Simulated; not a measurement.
## ZnPt: single-point calculation

The run: single-point calculation of ZnPt (P4/mmm, 2 atoms in the cell). Method and program: DFT PBE, spin-orbit coupling, plane waves, PAW.

The structure derives from an entry of the Crystallography Open Database. It belongs to a series of runs on one base structure; here: volume × 0.96, atoms carried along. Figures and captions count atoms from 1; the log counts them from 0 in places.

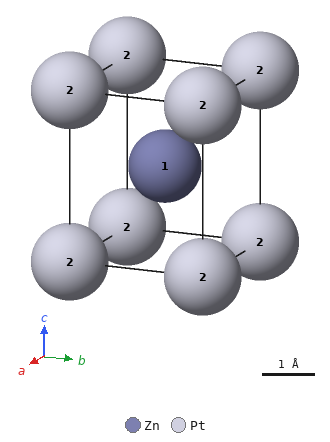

The structure as given in the input (spheres-only view of the cell of the calculation, seen slightly off an axis; atoms are numbered from 1 in the order of the input). An atom can appear more than once, as a periodic image.

### Key numbers

| quantity | value |
| --- | --- |
| outcome | converged |
| space group (tolerance 0.01 Å) | P4/mmm (123) |
| electrons treated | 30 |
| free energy | −15877.7383 eV |
| Fermi energy | 19.105 eV |
| gap on the k-point mesh | none (metallic) |
| net moment of the cell | 0.00 μB |
| integrated absolute moment | 0.00 μB |
| pressure | 10.62 GPa |
| largest force (length of the vector) | under 0.001 eV/Å |
| hardware | 4 threads of Intel Xeon (Sapphire Rapids), 32 GiB of memory available, shared host |
| wall time | 37 s (CPU time 2.2 min) |
| peak memory | 0.9 GiB |

The cell is under a pressure of 10.6 GPa at this level, so it is not at its equilibrium volume.

### The input
```yaml
crystal:
  lattice:
    - [2.8252938294, 0.0, 0.0]
    - [0.0, 2.8252938294, 0.0]
    - [0.0, 0.0, 3.4625633174]
  atoms:
    - { symbol: Zn, position: [0.5, 0.5, 0.5] }
    - { symbol: Pt, position: [0.0, 0.0, 0.0] }
basis:
  ecutwfc: 420
  ecutrho_ratio: 4
kpoints:
  mp_grid: { grid: [6, 6, 6] }
hamiltonian:
  xc: pbe
scf:
  occupations: { method: gaussian, width: 0.05 }
output:
  forces: true
  stress: true
  eigenvalues: true
  populations: true
  topological_invariants: true
magnetization:
  noncollinear: true
  spin_orbit: true
```

Command:
```bash
dft run input.yaml --threads 4 --pin off --max-ram 9216MiB --backend cpu --events-out ev --progress --plain --runs-dir out
```

### Log
```
band count auto-derived: 46 (N_el = 30.0; filled up to band 30; 38 without output.topological_invariants, output.pair_interaction, output.eigenstates.de_dk, output.active_space.bands or, under a hybrid functional, output.transmission)
Engine: dft, x86_64-unknown-linux-gnu
Pseudopotentials: kind: paw_fr
Pseudopotential: Zn, paw_fr, valence charge 12, recommended cutoff 420 eV (normal), Zn.paw#standard-fr
Pseudopotential: Pt, paw_fr, valence charge 18, recommended cutoff 420 eV (normal), Pt.paw#standard-fr
Functional definition: PBE
  parameter kappa = 0.804
  parameter beta = 0.06672455060314922
  exchange = pbe_x(kappa = kappa, mu = beta*pi^2/3)
  correlation = pbe_c(beta = beta)
non-collinear run that drives no moment, with spin-orbit: no starting moment large enough to seed its density (crystal.atoms[].spin), no starting occupations that ask for one, no magnetisation constraint and no magnetic field, so the semilocal B_xc is pinned to zero
Crystal: 2 atoms, lattice volume = 27.639 Å³
Basis set: ecut = 420 eV, 543 PW (Γ), exchange–correlation on 40×40×48 points (8 copies of the dense FFT grid, shifted against one another)
Bands: 46, of which v1, the nominal top of the filled ones, is band 30 counted from 1 (29 counted from 0)
Symmetry: 16 space group operations + 16 with time reversal
Magnetic group: BNS 123.340 (UNI 1000), of the structure as read, at distance tolerance 3.0e-5 Å
k-points: 40 of 216
Projection manifold: j_resolved (fully-relativistic pseudo-atomic orbitals)
Non-local potential: Zn, projectors of the file, l = 0: 2, l = 1: 4, l = 2: 6, l = 3: 2
Non-local potential: Pt, projectors of the file, l = 0: 3, l = 1: 4, l = 2: 4, l = 3: 2
PAW form: soft (Blöchl's): semilocal exchange-correlation on the pseudo side does not see the compensation charge
PAW one-centre angular grid: Zn, 590 points (default); XC on 64 Gauss nodes
PAW one-centre angular grid: Pt, 590 points (default); XC on 64 Gauss nodes
Initial density: superposition of atomic densities (chi_scale 0.1, normalization cell, long waves kept (reshape's long-wave potential 0.00 eV rms))
Initial wavefunctions: pseudopotential atomic-orbital guess
Functional: x = pbe(κ = 0.804, μ = 0.2195149727645171), c = pbe(β = 0.06672455060314922)
SCF iter   1: F=—  HF=-15879.030841 eV  |F-HF|=—  |Δ(HF+E_count)|=         —  Δρ=1.25e-1  dr2=5.41e0  dr2_m=0.00e0 (ungated)  ethr=3.10e-3  |M|=0.00e0 ∫|m|=0.00e0 μB  |m|>n=0.0e0 m-floor=0.0e0 τ_xc=0.0e0  β_m=0.30  ⟨swp⟩=6.1  Hψ=4102  notcnv=0  defer=112
preconditioner: auto → none  [insulator: Δε(μ)=0.062 eV  Ē_g=16.980 eV  σ=0.050 eV  W_gap=0.60  n_scr=6 (ndim 8)  ℏωp=33.1 eV  f_vac=0.000  D(μ)=1.20/eV (n_scr^D=6)  ε∞_Penn≈4.8]
SCF iter   2: F=—  HF=-15877.789656 eV  |F-HF|=—  |Δ(HF+E_count)|=    1.24e0  Δρ=2.75e-2  dr2=1.75e-1  dr2_m=0.00e0 (ungated)  ethr=3.10e-3  |M|=0.00e0 ∫|m|=0.00e0 μB  |m|>n=0.0e0 m-floor=0.0e0 τ_xc=0.0e0  β_m=0.28  ⟨swp⟩=2.9  Hψ=1802  notcnv=0  defer=400
SCF iter   3: F=—  HF=-15877.744936 eV  |F-HF|=—  |Δ(HF+E_count)|=   4.47e-2  Δρ=2.25e-2  dr2=4.94e-2  dr2_m=0.00e0 (ungated)  ethr=5.85e-4  |M|=0.00e0 ∫|m|=0.00e0 μB  |m|>n=0.0e0 m-floor=0.0e0 τ_xc=0.0e0  β_m=0.40  ⟨swp⟩=2.1  Hψ=1515  notcnv=0  defer=400
SCF iter   4: F=—  HF=-15877.739697 eV  |F-HF|=—  |Δ(HF+E_count)|=   5.24e-3  Δρ=7.79e-3  dr2=9.80e-3  dr2_m=0.00e0 (ungated)  ethr=1.65e-4  |M|=0.00e0 ∫|m|=0.00e0 μB  |m|>n=0.0e0 m-floor=0.0e0 τ_xc=0.0e0  β_m=0.44  ⟨swp⟩=2.1  Hψ=1051  notcnv=0  defer=398
SCF iter   5: F=—  HF=-15877.738230 eV  |F-HF|=—  |Δ(HF+E_count)|=   1.47e-3  Δρ=1.28e-3  dr2=2.57e-4  dr2_m=0.00e0 (ungated)  ethr=3.27e-5  |M|=0.00e0 ∫|m|=0.00e0 μB  |m|>n=0.0e0 m-floor=0.0e0 τ_xc=0.0e0  β_m=0.68  ⟨swp⟩=2.0  Hψ=1264  notcnv=0  defer=398
SCF iter   6: F=—  HF=-15877.738318 eV  |F-HF|=—  |Δ(HF+E_count)|=   8.81e-5  Δρ=5.48e-4  dr2=6.98e-5  dr2_m=0.00e0 (ungated)  ethr=8.58e-7  |M|=0.00e0 ∫|m|=0.00e0 μB  |m|>n=0.0e0 m-floor=0.0e0 τ_xc=0.0e0  β_m=0.63  ⟨swp⟩=2.5  Hψ=1422  notcnv=0  defer=398
SCF iter   7: F=—  HF=-15877.738309 eV  |F-HF|=—  |Δ(HF+E_count)|=   9.33e-6  Δρ=4.16e-5  dr2=1.90e-7  dr2_m=0.00e0 (ungated)  ethr=2.33e-7  |M|=0.00e0 ∫|m|=0.00e0 μB  |m|>n=0.0e0 m-floor=0.0e0 τ_xc=0.0e0  β_m=0.64  ⟨swp⟩=2.1  Hψ=984  notcnv=0  defer=398
SCF iter   8: F=-15877.738309 eV  HF=-15877.738309 eV  |F-HF|=3.55e-9  |Δ(HF+E_count)|=   6.56e-8  Δρ=8.76e-6  dr2=7.96e-9  dr2_m=0.00e0 (ungated)  ethr=3.33e-10  |M|=0.00e0 ∫|m|=0.00e0 μB  |m|>n=0.0e0 m-floor=0.0e0 τ_xc=0.0e0  ⟨swp⟩=9.7  Hψ=4724  notcnv=0
Converged-ψ floor refinement (derivative, response, wavefunction or occupation consumer): ⟨swp⟩=6.1  Hψ=6904  notcnv=0
SCF 1 converged in 8 iterations: F = -15877.738309 eV  dr2 = 7.96e-9
  greatest PAW one-centre occupation: 1.000 electrons in one spin orbital (limit 2), on the Pt atom at site 1 (counted from 0), in its partial waves of l = 0
```

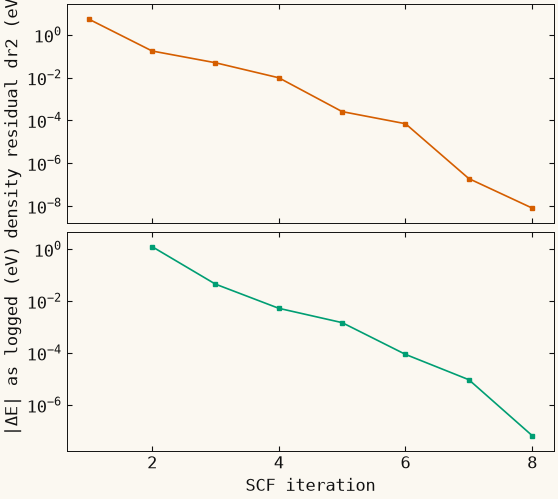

Convergence of the self-consistent field: density residual dr2 and size of the energy change against the SCF iteration. The residual falls at every step.

```
NSCF: frozen V_eff on 18 k-points
SCF converged after 8 iterations
Magnetization: |M| = 0.0000 μB,  M = (+0.0000, +0.0000, +0.0000) μB
Absolute magnetization: 0.0000 μB (∫|m|)
  site 0: m = (+0.0000, +0.0000, +0.0000) μB, |m| = 0.0000 μB  (R = 1.09 Å)
  site 1: m = (+0.0000, +0.0000, +0.0000) μB, |m| = 0.0000 μB  (R = 1.09 Å)
Free energy (F): -15877.738309 eV
Harris-Foulkes:  -15877.738309 eV  (|F-HF|=3.55e-9)
Internal energy: -15877.736659 eV  (E = F + TS)
E sigma→0 (E₀):  -15877.737484 eV
Entropy (-TS):   -0.001650 eV (-0.825 meV/atom)
Fermi energy:    19.104773 eV
--- Per-component energies (eV) ---
  E_band       = -66.809588
  E_kinetic    = 772.349734
  E_local      = -2914.798875  (includes V_loc(G=0)·N_el)
  E_nonlocal   = 800.103145
  E_hartree    = 1155.751090
  E_xc         = -401.425921
  E_vxc        = -358.170624  (∫ρ·V_xc dr)
  E_paw        = -11306.828957  (= ΣΔE_a)
  E_vpaw       = -677.795980  (= ΣTr[D̂ρ^β])
  E_aug_tail   = -0.000169  (compensation charges beyond the density's cutoff)
  E_ewald      = -3982.886706
  E_smearing   = -0.001650  (= −TS)
  E_closure    = 0.000000  (closes the sum)
  Σ components = -15877.738309   (vs F -15877.738309, Δ=0.00e0)
--- Forces (eV/Å), atoms counted from 1 ---
  atom   1  Zn     0.00000000    -0.00000000     0.00000000
  atom   2  Pt    -0.00000000     0.00000000     0.00000000
  max |Σ_I F_I| component: 1.26e-29 eV/Å
--- Stress (GPa, compression-positive) ---
        9.889483      -0.000000      -0.000000
       -0.000000       9.889483      -0.000000
       -0.000000      -0.000000      12.068960
  P = ⅓ Tr σ = 10.6160 GPa (106.160 kbar)
--- Band table (eV; the first three rows and the last of 40) ---
  k-point 0: bands = ["-79.2981", "-79.2981", "-44.6222", "-44.6222", "-29.6602", "-29.6602", "-29.6032", "-29.6032", "8.1893", "8.1893", "11.0047", "11.0047", "11.0804", "11.0804", "11.8666", "11.8666", "11.9778", "11.9778", "12.2638", "12.2638", "14.0083", "14.0083", "14.6959", "14.6959", "17.1627", "17.1627", "17.4160", "17.4160", "18.2544", "18.2544", "21.2616", "21.2616", "27.0818", "27.0818", "27.7956", "27.7956", "28.2924", "28.2924", "34.3327", "34.3327", "34.9050", "34.9050", "36.2577", "36.2577", "39.0463", "39.0463"]
  k-point 1: bands = ["-79.2980", "-79.2980", "-44.6227", "-44.6227", "-29.6650", "-29.6650", "-29.6028", "-29.6028", "8.6053", "8.6053", "11.1080", "11.1080", "11.1615", "11.1615", "11.8993", "11.8993", "12.0108", "12.0108", "12.2803", "12.2803", "13.9073", "13.9073", "14.5431", "14.5431", "16.8546", "16.8546", "17.2175", "17.2175", "18.1586", "18.1586", "19.6951", "19.6951", "27.7955", "27.7955", "28.6126", "28.6126", "30.6744", "30.6744", "33.0417", "33.0417", "34.6216", "34.6216", "37.9989", "37.9989", "38.1951", "38.1951"]
  k-point 2: bands = ["-79.2978", "-79.2978", "-44.6238", "-44.6238", "-29.6746", "-29.6746", "-29.6021", "-29.6021", "9.7609", "9.7609", "11.3039", "11.3039", "11.3405", "11.3405", "11.9692", "11.9692", "12.0875", "12.0875", "12.3159", "12.3159", "13.6797", "13.6797", "13.8636", "13.8636", "16.1447", "16.1447", "16.7983", "16.7983", "17.8016", "17.8016", "18.0403", "18.0403", "29.8516", "29.8516", "30.7162", "30.7162", "31.8167", "31.8167", "33.4950", "33.4950", "35.1360", "35.1360", "35.8232", "35.8232", "36.5648", "36.5648"]
  k-point 39: bands = ["-79.2805", "-79.2805", "-44.6800", "-44.6800", "-29.8463", "-29.8463", "-29.7230", "-29.7230", "11.4276", "11.4276", "11.5910", "11.5910", "11.6893", "11.6893", "12.3355", "12.3355", "12.5456", "12.5456", "12.8011", "12.8011", "13.3112", "13.3112", "13.7456", "13.7456", "17.6196", "17.6196", "19.1391", "19.1391", "21.8489", "21.8489", "22.9444", "22.9444", "24.8073", "24.8073", "24.9076", "24.9076", "26.0022", "26.0022", "26.3061", "26.3061", "26.4251", "26.4251", "29.0745", "29.0745", "43.2144", "43.2144"]
--- Löwdin populations: 2 sites ---
  site symbol       q [e]
     0     Zn     11.0789
     1     Pt     18.4142
  spilling = 0.016895 (of n_electrons = 30.000000)
--- Topological invariants of the lowest 30 bands, as many as the electrons (of this functional, at the state reached) ---
  no Z2 indices: the filled and the empty bands are not found separated everywhere
  by the parities at the time-reversal-invariant momenta: Z2 = 0;(000), z4 = 2, if the filled and the empty bands are apart between them
  bands 30 and 31 are not found separated in these cells of the mesh, within one of each symmetry-equivalent set of those that the search began with, neighbours on one line: 2
    smallest gap kept 6.10e-4 eV, known to 9.8e-4 eV, at k = (0.5000, 0.4999, 0.3752) in reciprocal vectors, cells: 1
    smallest gap kept 7.19e-4 eV, known to 9.4e-4 eV, at k = (0.0000, 0.0002, 0.3016) in reciprocal vectors, cells: 1
  unless the bands touch there, this mesh does not resolve the cell: use a denser kpoints.mp_grid, a higher basis.ecutwfc or a larger scf.n_extra_bands
  smallest direct gap kept (no minimum is searched for): 6.10e-4 eV, known to 9.8e-4 eV, at k = (0.5000, 0.4999, 0.3752) in reciprocal vectors
  plane       ν
  k1 = 0      –   in a cell that reaches it, or an image of one, bands 30 and 31 are not found separated: smallest gap kept 7.19e-4 eV, known to 9.4e-4 eV, at k = (0.0000, 0.0002, 0.3016) in reciprocal vectors
  k1 = 1/2    –   in a cell that reaches it, or an image of one, bands 30 and 31 are not found separated: smallest gap kept 6.10e-4 eV, known to 9.8e-4 eV, at k = (0.5000, 0.4999, 0.3752) in reciprocal vectors
  k2 = 0      –   in a cell that reaches it, or an image of one, bands 30 and 31 are not found separated: smallest gap kept 7.19e-4 eV, known to 9.4e-4 eV, at k = (0.0000, 0.0002, 0.3016) in reciprocal vectors
  k2 = 1/2    –   in a cell that reaches it, or an image of one, bands 30 and 31 are not found separated: smallest gap kept 6.10e-4 eV, known to 9.8e-4 eV, at k = (0.5000, 0.4999, 0.3752) in reciprocal vectors
  k3 = 0      0
  k3 = 1/2    0
```

### File populations.tsv
```
# site	symbol	l	j	q
# orbitals = lowdin
# n_electrons = 30.000000
# spilling = 0.016895
0	Zn	0_4S	0.5	1.113670
0	Zn	2_3D	1.5	3.987149
0	Zn	2_3D	2.5	5.978125
1	Pt	0_5S	0.5	1.988649
1	Pt	0_6S	0.5	1.159543
1	Pt	1_5P	0.5	1.999517
1	Pt	1_5P	1.5	3.998475
1	Pt	2_5D	1.5	3.802621
1	Pt	2_5D	2.5	5.465414
```
